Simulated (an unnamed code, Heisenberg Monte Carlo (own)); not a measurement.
# From J_ij to an ordering temperature, by hand: NiCl2

Given the computed couplings of NiCl2, work out by hand what they imply, and check the program's own numbers.

Calculated with the unnamed code; PBE with U = 6 eV on Ni d; plane-wave spin-polarised DFT, collinear, PAW, exchange couplings from one run's states; PAW set soft_1.

The database entry behind the starting cell differs from later determinations by our own check (an axis about 1.8 % long against later determinations), so it need not match the best structure at ambient conditions.

**1. The starting structure**

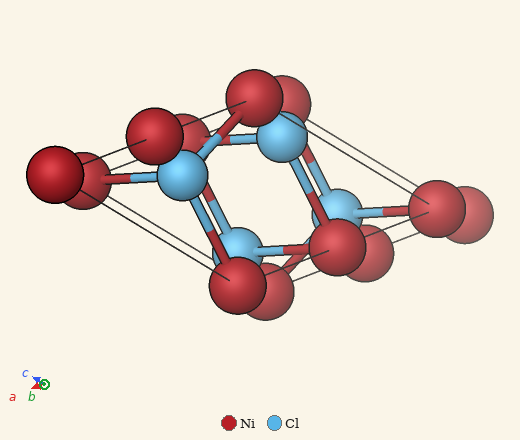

The cell as given, slightly off an axis (nickel red, chlorine blue). Bonds to atoms that aren't drawn are left out. Some periodic images of atoms are drawn too.

As a file:

```cif
data_structure
_symmetry_space_group_name_H-M 'P 1'
_symmetry_Int_Tables_number 1
_cell_length_a 12.2594
_cell_length_b 11.7363
_cell_length_c 11.7363
_cell_angle_alpha 17.363
_cell_angle_beta 16.798
_cell_angle_gamma 16.798
_cell_volume 125.63
loop_
_atom_site_label
_atom_site_type_symbol
_atom_site_fract_x
_atom_site_fract_y
_atom_site_fract_z
_atom_site_occupancy
Ni1 Ni 0.00000 0.00000 0.00000 1
Ni2 Ni 0.50000 0.00000 0.00000 1
Cl3 Cl 0.87500 0.25000 0.25000 1
Cl4 Cl 0.37500 0.25000 0.25000 1
Cl5 Cl 0.62500 0.75000 0.75000 1
Cl6 Cl 0.12500 0.75000 0.75000 1
```

**2. The couplings**

File input.yaml:

```yaml
crystal:
  lattice:
    - [3.543, 2.0455520038, 11.5566666666]
    - [0.0, 2.0455520038, 11.5566666666]
    - [1.7715, -1.0227760018, 11.5566666666]
  atoms:
    - { symbol: Ni, position: [0.0, 0.0, 0.0], spin: 1.7 }
    - { symbol: Ni, position: [0.5, 0.0, 0.0], spin: -1.7 }
    - { symbol: Cl, position: [0.875, 0.25, 0.25] }
    - { symbol: Cl, position: [0.375, 0.25, 0.25] }
    - { symbol: Cl, position: [0.625, 0.75, 0.75] }
    - { symbol: Cl, position: [0.125, 0.75, 0.75] }
magnetization:
  spin_polarized: true
kpoints:
  mp_grid: { grid: [4, 8, 8] }
  band_path:
    path:
      - [0.0, 0.0, 0.0]
      - [0.5, 0.5, 0.5]
      - [0.5, 0.171888279, 0.828111721]
      - [0.156223442, -0.171888279, 0.5]
      - [0.5, 0.0, 0.5]
      - [0.0, 0.0, 0.0]
      - [0.0, -0.3359441395, 0.3359441395]
    npoints: 11
hamiltonian:
  xc: pbe
  hubbard:
    sites: [{ species: Ni, l: d, u_eff: 6.0, starting_ns: occupation_matrices }]
    projectors: ortho-atomic
  pseudopotentials: { kind: paw, paw: { folder: soft_1 } }
scf:
  occupations: { method: fermi_dirac, width: 0.05 }
  lower_state_search: "off"
output:
  write_bands: true
  eigenstates:
    nscf_kmesh: { grid: [6, 12, 12] }
    top_band: c64
    exchange_couplings: { magnetic: [{ species: Ni }] }
checkpoint:
  read: ground.run
```

On the command line:

```sh
$ dft run input.yaml --threads 4 --pin off --max-ram 8192MiB --backend cpu --events-out ev --progress --plain --runs-dir out
```

Numbers of over 12 decimals in the logs are rounded to 6 here.

The log of the run:

```text
[...]
k-point 0 ↑: bands = [... 28 lower, 3.6844, 3.7485, 3.9761, 3.9761, 6.9614, 6.9614, 8.7691, 10.0561, ... 5 higher]
  k-point 1 ↑: bands = [... 28 lower, 3.4797, 3.5887, 3.7789, 3.9341, 6.8637, 6.9573, 9.3598, 10.2746, ... 5 higher]
  k-point 2 ↑: bands = [... 28 lower, 3.1610, 3.3323, 3.5930, 3.8587, 6.8528, 6.9594, 10.0527, 10.3592, ... 5 higher]
  k-point 34 ↓: bands = [... 28 lower, 3.6432, 3.6432, 3.9865, 3.9865, 6.9615, 6.9615, 9.2763, 9.5002, ... 5 higher]
Occupation matrices written to <dir>
[key lines of the parts left out:]
SCF converged after 23 iterations
Magnetization: 0.0000 μB (32.0000 up, 32.0000 down)
Free energy (F): -15998.591901 eV
Fermi energy:    5.363919 eV
```

Run time: 41 min. Hardware: 4 threads of Arm Neoverse N1, shared host; peak memory 3.9 GiB.

This run about the antiferromagnetic state, at constrained moments, gave the couplings below. The convention is E = −Σ J_ij e_i·e_j over ordered pairs of unit vectors, so every pair counts twice and J > 0 favours parallel moments. The Ni atoms that carry the moments see the same couplings, so one of them stands for all; s is +1 for neighbours whose moment is parallel in this state and −1 for opposed ones.

| distance (Å) | neighbours z | s | J (meV) |
| --- | --- | --- | --- |
| 3.54 | 6 | +1 | 0.764 |
| 6.13 | 6 | -1 | 0.00638 |
| 6.14 | 6 | +1 | 0.0114 |
| 7.08 | 6 | -1 | -0.115 |
| 7.09 | 6 | +1 | -0.158 |
| 7.92 | 12 | -1 | -0.012 |

Shells beyond 7.92 Å are left out: from this cut on the running sum stays, over the next shells, within 2.5 % of the sum out to 10.6 Å, so closeness to the program's value is partly built in; the exercise shows the formula.

**3. Mean-field temperature**

In mean field each spin sees h = 2 J₀ m along its own direction, with J₀ = Σ z s J (the 2 comes from counting each pair twice). For classical unit spins m = coth x − 1/x with x = h/k_BT, which is x/3 for small x, so order sets in at k_BT = 2 J₀/3.

| distance (Å) | z × s × J | term (meV) | running J₀ (meV) | 2 J₀/3k_B (K) |
| --- | --- | --- | --- | --- |
| 3.54 | 6 × (+1) × (0.764) | 4.58 | 4.58 | 35.5 |
| 6.13 | 6 × (-1) × (0.00638) | -0.0383 | 4.55 | 35.2 |
| 6.14 | 6 × (+1) × (0.0114) | 0.0684 | 4.61 | 35.7 |
| 7.08 | 6 × (-1) × (-0.115) | 0.690 | 5.30 | 41.0 |
| 7.09 | 6 × (+1) × (-0.158) | -0.948 | 4.36 | 33.7 |
| 7.92 | 12 × (-1) × (-0.012) | 0.144 | 4.50 | 34.8 |

With k_B = 0.08617 meV/K: T = 2 × 4.500 / (3 × 0.08617) = 34.8 K. The program, summing all shells, gives 34.6 K.

**4. A check against total energies**

The energy of a collinear order is −Σ z s J a spin, with the signs s of that order. Summed by program over every pair out to 10.6 Å, against the free energies of self-consistent runs at a smearing of 0.05 eV (meV a magnetic atom, above «antiferro q=(1/2,1/2,1/2) +−»; q in fractions of the reciprocal vectors of the smallest cell):

| typed order | from the couplings | self-consistent | largest moment (μB) |
| --- | --- | --- | --- |
| ferro + | 1.61 | 1.60 | 1.72 |
| antiferro q=(0,0,1/2) +− | 6.31 | 5.99 | 1.72 |
| antiferro q=(0,1/2,1/2) +− | 7.62 | 7.32 | 1.72 |

**5. Outcome**

| Property | Result |
| --- | --- |
| J₀ from the table | 4.50 meV |
| mean-field temperature by hand | 34.8 K |
| mean-field temperature of the program | 34.6 K |

In words: The table gives J₀ = 4.50 meV and a mean-field temperature of 34.8 K, 0.61 % from the program's value. Summed by distance, the neighbours at 3.54 Å support the order most, with 4.58 meV. The negative terms, 2 of 6, work against the order and lower J₀ by 0.986 meV together. The couplings miss the energies of the other orders by up to 5 %; leaving out the last 1 Å of pairs moves the sums by up to 0.0362 meV. Fluctuations lower the estimate: 19.4 K by Tyablikov, 22.1 K by Monte Carlo (own code), smoothed heat-capacity peak and 23.2 K by its susceptibility peak, against 34.6 K in mean field.

What this leaves open: This exercise is set only for crystals whose listed pairs give the program's mean-field value within 4 %, so that agreement is no test of the method. Temperatures are for classical spins of fixed length. The cell is a database entry; whether it is the phase that this substance takes at low temperature was not checked, so the results belong to this structure alone. The program's own search for lower states was off in the run that this rests on.

[Logs and program files are shortened in this print: banners, set-up blocks, solver, clock and traceback lines can be left out without a mark of their own.]

[Logs are printed without paths, hosts, clocks, repeated set-up lines and the standing remarks that a program may print on its own settings, such as how far it seeks lower states.]

[Hosts, paths, dates, database ids (printed as entryN), source tags and the programs' standing remarks are cut or masked in the printed files.]

[Where a cell is said to come from a database of computed structures, the database is the Materials Project.]
